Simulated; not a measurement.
**The antisite Al_Sr in SrAl2S4 (Cccm) at charge 0**

How does the lattice of SrAl2S4 (Cccm) respond to Al_Sr at charge 0, and which states lie at the filling edge? The model is a cell of 56 host atoms with 1 Sr taken out and 1 Al put in.

Method: plane-wave PAW DFT, PBEsol; relaxation and single points of a defect supercell.

### Step 1. Set-up

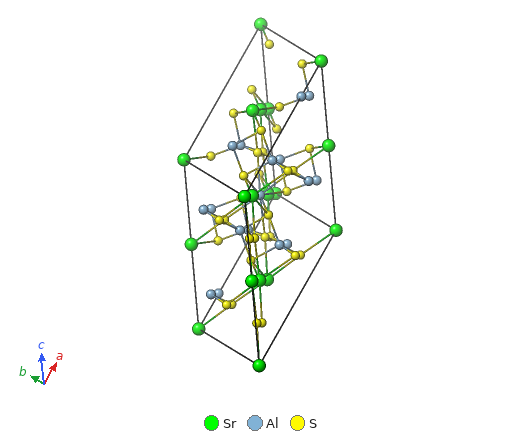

The starting structure, seen slightly off an axis (strontium green, aluminium light blue, sulfur yellow). Bonds to atoms that aren't drawn are left out. Some periodic images of atoms are drawn too.

The cell holds 56 atoms: 7 Sr, 17 Al and 32 S. Cell: a = 14.695 Å, b = 11.978 Å, c = 11.937 Å, α = 75.8°, β = 52.2°, γ = 52.0°. It derives from SrAl2S4 (space group Cccm). Nearest the centre at fractional (0.875, 0.375, 0.125): Al3 at 0.00 Å, S31 at 3.07 Å, S27 at 3.07 Å, S35 at 3.07 Å, S38 at 3.07 Å, S47 at 3.11 Å, S43 at 3.11 Å, S44 at 3.11 Å.

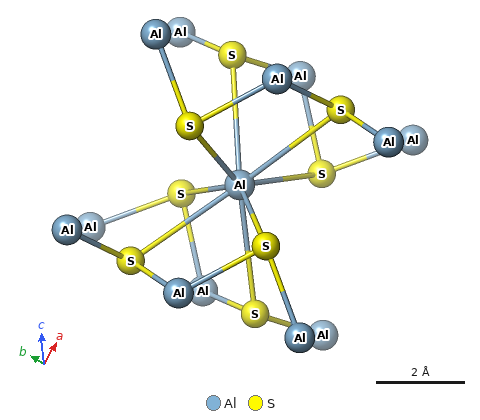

The atoms within 5 Å of the centre.

The host's dielectric constants go in as inputs: (5.15, 4.65, 4.64) for the electrons alone, (9.32, 8.46, 7.92) with the ions, from a response run on this crystal (DFPT, PBEsol) at that run's own cell.

The cell's shortest repeat is 11.8 Å.

Spin is on, and the cell's moment is fixed at 1 μB.

### Step 2. Geometry, PBEsol

Each atom starts 0.05 Å or so off its site in a random direction: a symmetric start keeps its symmetry, and would miss off-centre moves and Jahn–Teller distortions. Forces are taken at one point at (¼, ¼, ¼). The electron count is odd, so at least one spin is unpaired; this run locks the moment at 1 μB.

File q0_M1.relax/input.yaml:

```yaml
crystal:
  lattice:
    - [0.0, 10.36681709, 10.41477452]
    - [5.91708563, 0.0, 10.41477452]
    - [5.91708563, 10.36681709, 0.0]
  atoms:
    - { symbol: Sr, position: [0.375, 0.875, 0.125] }
    - { symbol: Sr, position: [0.375, 0.875, 0.625] }
    - { symbol: Sr, position: [0.875, 0.375, 0.125] }
    - { symbol: Sr, position: [0.875, 0.375, 0.625] }
    - { symbol: Sr, position: [0.125, 0.625, 0.375] }
    - { symbol: Sr, position: [0.125, 0.625, 0.875] }
    - { symbol: Sr, position: [0.625, 0.125, 0.375] }
    - { symbol: Sr, position: [0.625, 0.125, 0.875] }
    - { symbol: Al, position: [0.11860939, 0.88139061, 0.11981368] }
    - { symbol: Al, position: [0.11860939, 0.88139061, 0.61981368] }
    - { symbol: Al, position: [0.61860939, 0.38139061, 0.11981368] }
    - { symbol: Al, position: [0.61860939, 0.38139061, 0.61981368] }
    - { symbol: Al, position: [0.38139061, 0.61860939, 0.38018632] }
    - { symbol: Al, position: [0.38139061, 0.61860939, 0.88018632] }
    - { symbol: Al, position: [0.88139061, 0.11860939, 0.38018632] }
    - { symbol: Al, position: [0.88139061, 0.11860939, 0.88018632] }
    - { symbol: Al, position: [0.36981368, 0.13018632, 0.36860939] }
    - { symbol: Al, position: [0.36981368, 0.13018632, 0.86860939] }
    - { symbol: Al, position: [0.86981368, 0.63018632, 0.36860939] }
    - { symbol: Al, position: [0.86981368, 0.63018632, 0.86860939] }
    - { symbol: Al, position: [0.13018632, 0.36981368, 0.13139061] }
    - { symbol: Al, position: [0.13018632, 0.36981368, 0.63139061] }
    - { symbol: Al, position: [0.63018632, 0.86981368, 0.13139061] }
    - { symbol: Al, position: [0.63018632, 0.86981368, 0.63139061] }
    - { symbol: S, position: [0.32363615, 0.67636385, 0.09106717] }
    - { symbol: S, position: [0.32363615, 0.67636385, 0.59106717] }
    - { symbol: S, position: [0.82363615, 0.17636385, 0.09106717] }
    - { symbol: S, position: [0.82363615, 0.17636385, 0.59106717] }
    - { symbol: S, position: [0.17636385, 0.82363615, 0.40893283] }
    - { symbol: S, position: [0.17636385, 0.82363615, 0.90893283] }
    - { symbol: S, position: [0.67636385, 0.32363615, 0.40893283] }
    - { symbol: S, position: [0.67636385, 0.32363615, 0.90893283] }
    - { symbol: S, position: [0.34106717, 0.15893283, 0.07363615] }
    - { symbol: S, position: [0.34106717, 0.15893283, 0.57363615] }
    - { symbol: S, position: [0.84106717, 0.65893283, 0.07363615] }
    - { symbol: S, position: [0.84106717, 0.65893283, 0.57363615] }
    - { symbol: S, position: [0.15893283, 0.34106717, 0.42636385] }
    - { symbol: S, position: [0.15893283, 0.34106717, 0.92636385] }
    - { symbol: S, position: [0.65893283, 0.84106717, 0.42636385] }
    - { symbol: S, position: [0.65893283, 0.84106717, 0.92636385] }
    - { symbol: S, position: [0.41743096, 0.91743096, 0.33256904] }
    - { symbol: S, position: [0.41743096, 0.91743096, 0.83256904] }
    - { symbol: S, position: [0.91743096, 0.41743096, 0.33256904] }
    - { symbol: S, position: [0.91743096, 0.41743096, 0.83256904] }
    - { symbol: S, position: [0.08256904, 0.08256904, 0.16743096] }
    - { symbol: S, position: [0.08256904, 0.08256904, 0.66743096] }
    - { symbol: S, position: [0.58256904, 0.58256904, 0.16743096] }
    - { symbol: S, position: [0.58256904, 0.58256904, 0.66743096] }
    - { symbol: S, position: [0.08256904, 0.58256904, 0.16743096] }
    - { symbol: S, position: [0.08256904, 0.58256904, 0.66743096] }
    - { symbol: S, position: [0.58256904, 0.08256904, 0.16743096] }
    - { symbol: S, position: [0.58256904, 0.08256904, 0.66743096] }
    - { symbol: S, position: [0.41743096, 0.41743096, 0.33256904] }
    - { symbol: S, position: [0.41743096, 0.41743096, 0.83256904] }
    - { symbol: S, position: [0.91743096, 0.91743096, 0.33256904] }
    - { symbol: S, position: [0.91743096, 0.91743096, 0.83256904] }
  supercell: [1, 1, 1]
  defects: [{ substitution: { at: 2, symbol: Al } }]
basis:
  ecutwfc: 420
  xc_grid: 2
hamiltonian:
  xc: pbesol
kpoints:
  mp_grid: { grid: [1, 1, 1], shift: [0.25, 0.25, 0.25] }
magnetization:
  spin_polarized: true
  initial_magnetization: 1
  spin_locking: { lock_magnetization: hard }
scf:
  occupations: { method: fixed }
  max_iter: 80
output:
  forces: true
  charged_corrections: { epsilon: [5.15, 4.65, 4.64], static_epsilon: [9.32, 8.46, 7.92] }
relax:
  f_tol: 0.02
  max_steps: 80
  random_displacement: { amplitude: 0.05, seed: 5271 }
checkpoint:
  write: "../q0_M1.relax.run"
  compress: false
  write_wavefunctions: true
  write_every: 100000
```

Launch:

```console
$ dft run input.yaml --threads 4 --pin off --max-ram 7536MiB --backend cpu --events-out ev --progress --plain --runs-dir out
```

Numbers of over 12 decimals in the logs are rounded to 6 here.

Log:

```text
[... repeated set-up lines and file paths are left out, and long positions are rounded to six places ...]
Engine: dft, aarch64-unknown-linux-gnu
Pseudopotentials: kind: paw
Pseudopotential: Sr, paw, valence charge 10, recommended cutoff 420 eV (normal), Sr.paw
Pseudopotential: Al, paw, valence charge 3, recommended cutoff 420 eV (normal), Al.paw
Pseudopotential: S, paw, valence charge 6, recommended cutoff 420 eV (normal), S.paw
Functional definition: PBEsol
  exchange = pbesol_x
  correlation = pbesol_c
Crystal: 56 atoms, lattice volume = 1277.713 Å³
Basis set: ecut = 420 eV, 24919 PW (Γ), exchange–correlation on 200×162×160 points (8 copies of the dense FFT grid, shifted against one another)
Bands: 213, of which v1, the nominal top of the filled ones, is band 157 counted from 1 (156 counted from 0)
Symmetry: 1 space group operations
k-points: 1
Non-local potential: Sr, projectors of the file, l = 0: 3, l = 1: 2, l = 2: 2
Non-local potential: Al, projectors of the file, l = 0: 2, l = 1: 2, l = 2: 1
Non-local potential: S, projectors of the file, l = 0: 2, l = 1: 2, l = 2: 2
PAW form: soft (Blöchl's): semilocal exchange-correlation on the pseudo side does not see the compensation charge
PAW frozen core: Sr, regenerated for the run's functional, and the local potential with it (the file was generated under x = pbe(κ = 0.804, μ = 0.219515), c = pbe(β = 0.066725))
PAW frozen core: Al, regenerated for the run's functional, and the local potential with it (the file was generated under x = pbe(κ = 0.804, μ = 0.219515), c = pbe(β = 0.066725))
PAW frozen core: S, regenerated for the run's functional, and the local potential with it (the file was generated under x = pbe(κ = 0.804, μ = 0.219515), c = pbe(β = 0.066725))
PAW one-centre angular grid: Sr, 110 points (default); XC on 64 Gauss nodes
PAW one-centre angular grid: Al, 110 points (default); XC on 64 Gauss nodes
PAW one-centre angular grid: S, 110 points (default); XC on 64 Gauss nodes
Initial density: superposition of atomic densities (chi_scale 0.1, normalization cell, long waves kept (reshape's long-wave potential 0.20 eV rms))
Starting moments: Σ|m| = 1 μB on 56 of 56 sites
Initial wavefunctions: pseudopotential atomic-orbital guess
Functional: x = pbesol(κ = 0.804, μ = 0.123457), c = pbesol(β = 0.046)
SCF iter   1: F=—  HF=-61768.828519 eV  |F-HF|=—  |Δ(HF+E_count)|=         —  Δρ=1.93e-2 (↑1.84e-2 ↓1.93e-2)  dr2=3.88e1  dr2_m=4.05e-2  M=1.000 μB ∫|m|=1.009 μB  β_m=0.30  ethr=3.10e-3  ⟨swp⟩=8.0  Hψ=1552  notcnv=0  defer=108
preconditioner: auto → Resta (q_TF=auto, 2.158 Å⁻¹)  ε∞=4.0  [insulator: Δε(μ)=1.039 eV  Ē_g=9.623 eV  n_scr=192 (ndim 8)  ℏωp=16.7 eV  f_vac=0.001  ε∞_Penn≈4.0]
spin=Collinear: Resta preconditioning applied to the charge; magnetization (m = ρ↑ − ρ↓) channel mixes plain (no charge-response kernel on spin).
SCF iter   2: F=—  HF=-61761.945306 eV  |F-HF|=—  |Δ(HF+E_count)|=    6.88e0  Δρ=1.35e-2 (↑1.30e-2 ↓1.35e-2)  dr2=1.79e1  dr2_m=2.06e-2  M=1.000 μB ∫|m|=1.012 μB  β_m=0.62  ethr=3.10e-3  ⟨swp⟩=4.0  Hψ=773  notcnv=0  defer=108
SCF iter   3: F=—  HF=-61755.874605 eV  |F-HF|=—  |Δ(HF+E_count)|=    6.07e0  Δρ=2.61e-3 (↑2.61e-3 ↓2.61e-3)  dr2=4.54e-1  dr2_m=2.51e-4  M=1.000 μB ∫|m|=1.096 μB  β_m=0.76  ethr=3.10e-3  ⟨swp⟩=4.5  Hψ=1290  notcnv=0  defer=103
SCF iter   4: F=—  HF=-61755.859254 eV  |F-HF|=—  |Δ(HF+E_count)|=   1.54e-2  Δρ=7.59e-4 (↑7.21e-4 ↓7.59e-4)  dr2=4.86e-2  dr2_m=7.30e-5  M=1.000 μB ∫|m|=1.041 μB  β_m=0.81  ethr=1.45e-4  ⟨swp⟩=5.0  Hψ=794  notcnv=0  defer=108
SCF iter   5: F=—  HF=-61755.875929 eV  |F-HF|=—  |Δ(HF+E_count)|=   1.67e-2  Δρ=2.19e-4 (↑2.12e-4 ↓2.19e-4)  dr2=5.66e-3  dr2_m=5.11e-6  M=1.000 μB ∫|m|=1.040 μB  β_m=0.90  ethr=1.55e-5  ⟨swp⟩=4.0  Hψ=540  notcnv=0  defer=109
SCF iter   6: F=—  HF=-61755.885049 eV  |F-HF|=—  |Δ(HF+E_count)|=   9.12e-3  Δρ=7.97e-5 (↑7.93e-5 ↓7.97e-5)  dr2=9.31e-4  dr2_m=3.02e-7  M=1.000 μB ∫|m|=1.040 μB  β_m=0.95  ethr=1.81e-6  ⟨swp⟩=3.0  Hψ=578  notcnv=0  defer=109
SCF iter   7: F=—  HF=-61755.887173 eV  |F-HF|=—  |Δ(HF+E_count)|=   2.12e-3  Δρ=2.75e-5 (↑2.69e-5 ↓2.75e-5)  dr2=8.78e-5  dr2_m=6.38e-8  M=1.000 μB ∫|m|=1.040 μB  β_m=0.98  ethr=2.97e-7  ⟨swp⟩=3.0  Hψ=627  notcnv=0  defer=109
SCF iter   8: F=—  HF=-61755.887356 eV  |F-HF|=—  |Δ(HF+E_count)|=   1.83e-4  Δρ=1.04e-5 (↑1.03e-5 ↓1.04e-5)  dr2=1.03e-5  dr2_m=6.97e-9  M=1.000 μB ∫|m|=1.040 μB  β_m=0.99  ethr=2.80e-8  ⟨swp⟩=2.0  Hψ=636  notcnv=0  defer=109
SCF iter   9: F=-61755.887371 eV  HF=-61755.887371 eV  |F-HF|=5.57e-8  |Δ(HF+E_count)|=   1.54e-5  Δρ=2.90e-6 (↑2.78e-6 ↓2.90e-6)  dr2=6.27e-7  dr2_m=7.64e-10  M=1.000 μB ∫|m|=1.040 μB  ethr=3.19e-9  ⟨swp⟩=4.0  Hψ=1202  notcnv=0
SCF 1 converged in 9 iterations: F = -61755.887371 eV  dr2 = 6.27e-7
  greatest PAW one-centre occupation: 0.986 electrons in one spin orbital (limit 2), on the Sr atom at site 0 (counted from 0), in its partial waves of l = 0
relax step   1: F+E_penalty+E_count = -61755.88737112 eV  Δ(F+E_penalty+E_count) = +0.000e0 eV  max|allowed force component| = 1.082e0 eV/Å  Δτ_max = 0.0000 Å  (9 SCF iters, dr2 threshold 1.00e-5 eV, accepted)
[... the SCF cycles and remarks between the steps are left out from here to the last step ...]
relax step   2: F+E_penalty+E_count = -61756.45117406 eV  Δ(F+E_penalty+E_count) = -5.638e-1 eV  max|allowed force component| = 3.904e-1 eV/Å  Δτ_max = 0.1726 Å  (6 SCF iters, dr2 threshold 7.32e-5 eV, accepted)
relax step   3: F+E_penalty+E_count = -61756.63834022 eV  Δ(F+E_penalty+E_count) = -1.872e-1 eV  max|allowed force component| = 1.540e-1 eV/Å  Δτ_max = 0.2000 Å  (7 SCF iters, dr2 threshold 9.52e-6 eV, accepted)
relax step   4: F+E_penalty+E_count = -61756.71407801 eV  Δ(F+E_penalty+E_count) = -7.574e-2 eV  max|allowed force component| = 1.515e-1 eV/Å  Δτ_max = 0.2000 Å  (7 SCF iters, dr2 threshold 3.08e-6 eV, accepted)
relax step   5: F+E_penalty+E_count = -61756.73476716 eV  Δ(F+E_penalty+E_count) = -2.069e-2 eV  max|allowed force component| = 1.843e-1 eV/Å  Δτ_max = 0.1954 Å  (7 SCF iters, dr2 threshold 3.57e-6 eV, accepted)
relax step   6: F+E_penalty+E_count = -61756.76017288 eV  Δ(F+E_penalty+E_count) = -2.541e-2 eV  max|allowed force component| = 5.860e-2 eV/Å  Δτ_max = 0.1979 Å  (6 SCF iters, dr2 threshold 3.29e-5 eV, accepted)
relax step   7: F+E_penalty+E_count = -61756.76424118 eV  Δ(F+E_penalty+E_count) = -4.068e-3 eV  max|allowed force component| = 2.774e-2 eV/Å  Δτ_max = 0.0239 Å  (7 SCF iters, accepted)
relax step   8: F+E_penalty+E_count = -61756.76476118 eV  Δ(F+E_penalty+E_count) = -5.200e-4 eV  max|allowed force component| = 2.560e-2 eV/Å  Δτ_max = 0.0165 Å  (6 SCF iters, accepted)
SCF iter   1: F=—  HF=-61756.763896 eV  |F-HF|=—  |Δ(HF+E_count)|=         —  Δρ=1.29e-4 (↑1.27e-4 ↓1.29e-4)  dr2=1.07e-3  dr2_m=1.08e-6  M=1.000 μB ∫|m|=1.047 μB  β_m=0.30  ethr=5.28e-6  ⟨swp⟩=6.0  Hψ=1171  notcnv=0  defer=109
SCF iter   2: F=—  HF=-61756.763759 eV  |F-HF|=—  |Δ(HF+E_count)|=   1.36e-4  Δρ=9.06e-5 (↑8.96e-5 ↓9.06e-5)  dr2=4.68e-4  dr2_m=5.58e-7  M=1.000 μB ∫|m|=1.047 μB  β_m=0.60  ethr=3.42e-7  ⟨swp⟩=1.0  Hψ=442  notcnv=0  defer=109
SCF iter   3: F=—  HF=-61756.763644 eV  |F-HF|=—  |Δ(HF+E_count)|=   1.16e-4  Δρ=1.58e-5 (↑1.55e-5 ↓1.58e-5)  dr2=1.39e-5  dr2_m=3.09e-8  M=1.000 μB ∫|m|=1.047 μB  β_m=0.68  ethr=1.50e-7  ⟨swp⟩=2.0  Hψ=623  notcnv=0  defer=108
SCF iter   4: F=—  HF=-61756.764626 eV  |F-HF|=—  |Δ(HF+E_count)|=   9.82e-4  Δρ=3.63e-6 (↑3.63e-6 ↓3.43e-6)  dr2=6.23e-7  dr2_m=4.06e-9  M=1.000 μB ∫|m|=1.047 μB  β_m=0.78  ethr=4.44e-9  ⟨swp⟩=2.0  Hψ=564  notcnv=0  defer=99
SCF iter   5: F=-61756.764626 eV  HF=-61756.764626 eV  |F-HF|=5.28e-8  |Δ(HF+E_count)|=   3.14e-7  Δρ=1.02e-6 (↑1.00e-6 ↓1.02e-6)  dr2=6.34e-8  dr2_m=2.05e-10  M=1.000 μB ∫|m|=1.047 μB  ethr=3.19e-11  ⟨swp⟩=4.5  Hψ=1293  notcnv=0
SCF 9 converged in 5 iterations: F = -61756.764626 eV  dr2 = 6.34e-8
relax step   9: F+E_penalty+E_count = -61756.76462611 eV  Δ(F+E_penalty+E_count) = +1.351e-4 eV  max|allowed force component| = 1.990e-2 eV/Å  Δτ_max = 0.0077 Å  (5 SCF iters, accepted)
NSCF: frozen V_eff on 1 k-points
the band table was solved once a step of the walk had ended and its energy, with any forces and stress, was formed, with the checks that follow a solve (2369 applications of the Hamiltonian). They found nothing against the state; [...]
SCF converged after 5 iterations
Magnetization: 1.0000 μB (157.0000 up, 156.0000 down)
Absolute magnetization: 1.0468 μB (∫|ρ↑−ρ↓|, with the PAW one-centre terms)
Spin contamination: 0.0028 ħ² per cell (⟨S²⟩ above its minimum at these occupations)
Per-site moments (μB) at R_I (Å): [(0.00208229, 1.249357), (0.000142335, 1.261552), (0.302110, 1.080285), [... 53 left out ...]
Free energy (F): -61756.764626 eV
Harris-Foulkes:  -61756.764626 eV  (|F-HF|=5.28e-8)
Internal energy: -61756.764626 eV  (E = F + TS)
E sigma→0 (E₀):  -61756.764626 eV
Fermi energy:    5.647183 (↑ 5.647183, ↓ 4.269904) eV
--- Per-component energies (eV) ---
  E_band       = -911.403186
  E_kinetic    = 5552.398417
  E_local      = -9759.259847  (includes V_loc(G=0)·N_el)
  E_nonlocal   = 2509.661797
  E_hartree    = 2871.846563
  E_xc         = -4964.305177
  E_vxc        = -4444.270200  (∫ρ·V_xc dr)
  E_paw        = -44936.944047  (= ΣΔE_a)
  E_vpaw       = -513.626731  (= ΣTr[D̂ρ^β])
  E_aug_tail   = 0.000000  (compensation charges beyond the density's cutoff)
  E_ewald      = -13033.410505
  E_core_change = 3.248173  (= ΣΔE_core)
  E_smearing   = -0.000000  (= −TS)
  E_closure    = -0.000000  (closes the sum)
  Σ components = -61756.764626   (vs F -61756.764626, Δ=0.00e0)
--- Forces (eV/Å), atoms counted from 1 ---
  atom   1  Sr     0.00150136    -0.00055683     0.00049876
  atom   2  Sr     0.00075379     0.00787456    -0.00328022
  atom   3  Al     0.00104783    -0.00517426    -0.00071554
  [... 17 atoms left out ...]
  atom  21  Al     0.00313502     0.00172806    -0.00548306
  [... 5 atoms left out ...]
  atom  27  S      0.00009808     0.00426531     0.00263962
  [... 3 atoms left out ...]
  atom  31  S     -0.00510660    -0.00254091    -0.00223421
  [... 3 atoms left out ...]
  atom  35  S      0.00522438    -0.00153099    -0.00208282
  [... 2 atoms left out ...]
  atom  38  S     -0.00007671     0.00266107     0.00381435
  [... 4 atoms left out ...]
  atom  43  S     -0.01512782     0.00752027    -0.00015566
  atom  44  S     -0.01590532     0.00736711     0.00424611
  atom  45  S      0.01372019     0.00499160     0.00186697
  [... 1 atom left out ...]
  atom  47  S      0.01990384     0.00680964    -0.00226883
  [... 9 atoms left out ...]
  max |Σ_I F_I| component: 4.96e-5 eV/Å
--- Band table (eV) ---
  k-point 0 ↑: bands = ["-29.3108", "-29.3055", "-29.2645", "-29.2631", [... 205 left out ...] "10.4975", "10.5449", "10.6032", "10.6490"]
  k-point 0 ↓: bands = ["-29.3107", "-29.3054", "-29.2640", "-29.2625", [... 205 left out ...] "10.5428", "10.5840", "10.6287", "10.6606"]
--- Relaxed structure (9 steps of the walk, 9 accepted, 0 SCFs on fresh bases) ---
  F+E_penalty+E_count = -61756.76462611 eV   max|allowed force component| = 1.990e-2 eV/Å
  atoms:
    - { symbol: Sr, position: [0.377850, 0.873364, 0.122776] }
    - { symbol: Sr, position: [0.382131, 0.868500, 0.616965] }
    - { symbol: Al, position: [0.934009, 0.316040, 0.064694] }
    [... 17 atoms left out ...]
    - { symbol: Al, position: [0.121533, 0.366840, 0.140040] }
    [... 5 atoms left out ...]
    - { symbol: S, position: [0.833627, 0.187229, 0.082470] }
    [... 3 atoms left out ...]
    - { symbol: S, position: [0.667683, 0.332752, 0.409243] }
    [... 3 atoms left out ...]
    - { symbol: S, position: [0.840796, 0.659483, 0.081342] }
    [... 2 atoms left out ...]
    - { symbol: S, position: [0.145289, 0.334272, 0.937215] }
    [... 4 atoms left out ...]
    - { symbol: S, position: [0.910673, 0.417894, 0.340886] }
    - { symbol: S, position: [0.925543, 0.405882, 0.845772] }
    - { symbol: S, position: [0.072720, 0.096793, 0.153624] }
    [... 1 atom left out ...]
    - { symbol: S, position: [0.581459, 0.590971, 0.164601] }
    [... 9 atoms left out ...]
```

Run time: 3.3 min. Hardware: 4 threads of Arm Neoverse V1, shared host; peak memory 3.1 GiB; 13 min of CPU time.

Relaxation path:

| step | energy less that of the first step (eV) | largest force component (eV/Å) |
| --- | --- | --- |
| 1 | 0.0000 | 1.0823 |
| 2 | -0.5638 | 0.3904 |
| 3 | -0.7510 | 0.1540 |
| 4 | -0.8267 | 0.1515 |
| 5 | -0.8474 | 0.1843 |
| 6 | -0.8728 | 0.0586 |
| 7 | -0.8769 | 0.0277 |
| 8 | -0.8774 | 0.0256 |
| 9 | -0.8773 | 0.0199 |

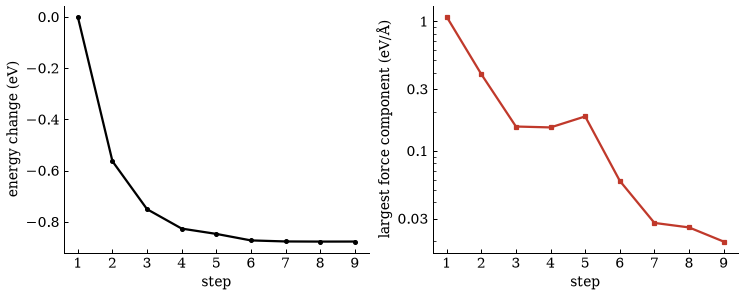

Energy and largest force along the relaxation.

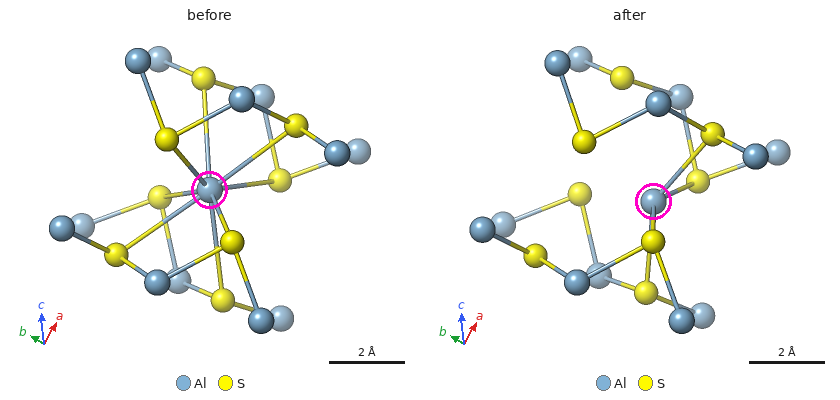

Before and after: the atoms that start within 5 Å of the centre. Al3, which moves most, is ringed if it is among them.

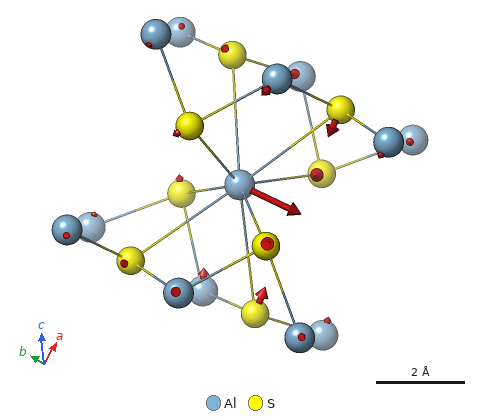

Displacements in the relaxation from the typed sites near the centre, exaggerated, the mean shift taken out; the longest in the cell stands for 0.70 Å.

The atoms that moved most (Å, from the sites as typed, ahead of the random displacement, the mean shift of all atoms taken out):

| atom | dx | dy | dz | length |
| --- | --- | --- | --- | --- |
| Al3 | -0.704 | -0.008 | -0.004 | 0.704 |
| S45 | 0.005 | -0.240 | 0.041 | 0.244 |
| S44 | 0.012 | 0.226 | -0.040 | 0.230 |
| S38 | 0.026 | -0.024 | -0.217 | 0.220 |
| S27 | 0.015 | 0.020 | 0.213 | 0.214 |
| Al15 | 0.049 | -0.136 | 0.044 | 0.151 |
| Al20 | 0.050 | 0.133 | -0.038 | 0.147 |
| Al21 | 0.036 | 0.005 | -0.126 | 0.131 |

The largest force component ends at 0.0199 eV/Å, within the tolerance of 0.02 eV/Å. The energy fell by 0.88 eV, counted from the randomly displaced start.

Neighbours of Al3 at the end:

| atom | distance (Å) |
| --- | --- |
| S44 | 2.619 |
| S27 | 2.620 |
| S45 | 2.621 |
| S38 | 2.624 |
| S35 | 3.459 |
| S31 | 3.462 |
| S47 | 3.526 |
| S43 | 3.542 |

(Continued in part 2 of 2.)

[Logs are printed without paths, hosts, clocks, repeated set-up lines and the standing remarks that a program may print on its own settings, such as how far it seeks lower states.]

[Hosts, paths, dates, database ids (printed as entryN), source tags and the programs' standing remarks are cut or masked in the printed files.]

[A defect's name tells the site on which it was built; relaxed atoms can leave that site.]

[For some hosts the program warned that the k-mesh of the response run may be too coarse for force constants and the static dielectric constant; such warnings are not shown here.]
